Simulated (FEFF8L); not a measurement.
# NaBi: extended fine structure at the Bi L₃ edge at several temperatures

NaBi (space group P4/mmm, No. 123), a = 3.405 Å and c = 4.867 Å. The EXAFS of the Bi atoms was computed with FEFF from the structure: scattering paths within 6.5 Å, amplitude factor 1. Left: the oscillations, weighted by k². Right: the size of their Fourier transform over k from 3 to 14.5 1/Å. The nearest neighbours are four Bi at 3.41 Å, eight Na at 3.42 Å and six Bi at 4.82 to 4.87 Å.

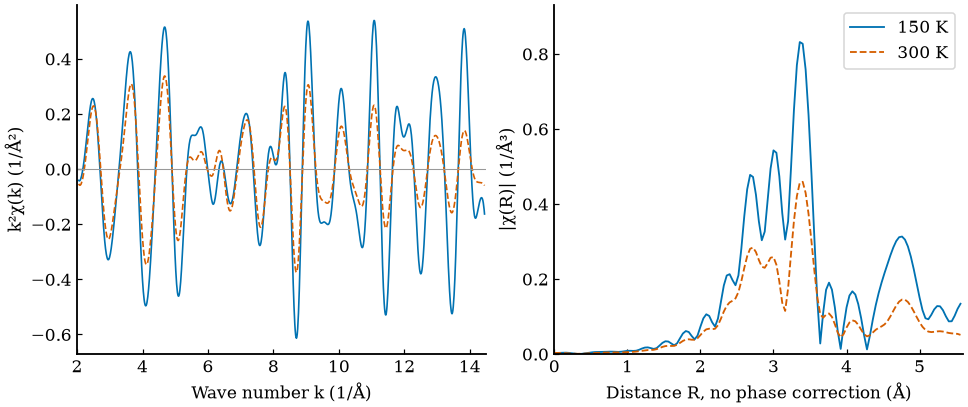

From 150 to 300 K the oscillations between 8 and 12 1/Å shrink to 54 % of their size, and the transform's peak at 3.38 Å, the highest at 150 K, to 55 %. The thermal motion of the atoms smears the distances, which damps the signal more the larger k is. Its size comes from a correlated Debye model with an assumed Debye temperature of 200 K, not from measured or computed vibrations. One Debye temperature serves for all pairs, so stiff bonds are damped too much and soft ones too little. The atoms keep the same mean places at all temperatures: expansion and changes of structure are left out. The cell is a computed one, so distances may differ a little from measured ones.

Run times and hardware (FEFF8L, NaBi, core hole full), all on 1 thread of Arm Neoverse V1, shared host:

| run | wall time |
| --- | --- |
| EXAFS paths | 5.2 s |
| EXAFS from stored paths | 0.05 s |

Each time is that of one step. Some steps read the files of earlier runs, which need not all be listed here.
